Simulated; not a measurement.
# CsPbCl₃ and CsPbBr₃ side by side

CsPbCl₃ and CsPbBr₃ in one structure type (Pm3̄m), both from an r²SCAN calculation by the program. They differ in one element alone, Cl and Br, which stand in one column of the periodic table. Each panel has its zero at its own valence-band top.

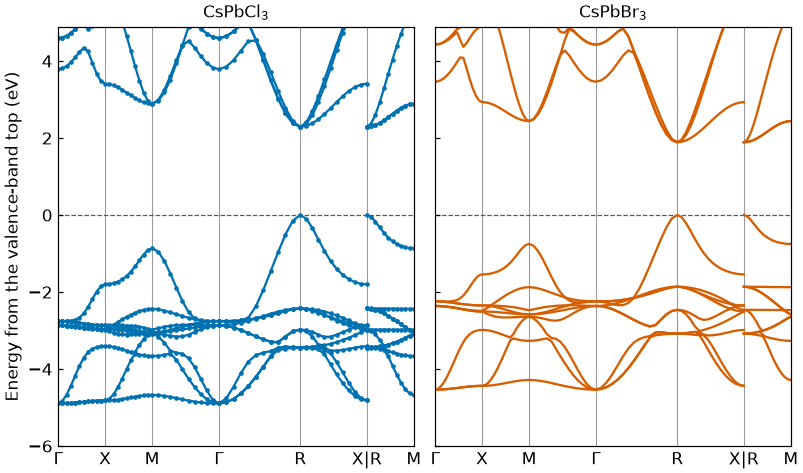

```
compound  a (Å)  gap on the path (eV)    kind  valence top  conduction bottom
 CsPbCl₃   5.61                  2.29  direct            R                  R
 CsPbBr₃   5.87                  1.89  direct            R                  R
```

From CsPbCl₃ to CsPbBr₃ the gap falls, from 2.29 to 1.89 eV. Both gaps are direct on this path. Spin–orbit coupling is left out, which matters most for the heaviest of them.

Wall times of the underlying runs (SCF, bands and DOS, r2SCAN, 5 atoms, cutoff 500 eV, dense mesh 8×8×8), on shared hosts:

| formula | k-mesh | hardware | wall time |
| --- | --- | --- | --- |
| CsPbCl3 | 6×6×6 | 2 threads of Arm Neoverse V1 | 36 s |
| CsPbBr3 | 4×4×4 | 2 threads of Arm Neoverse V2 | 38 s |
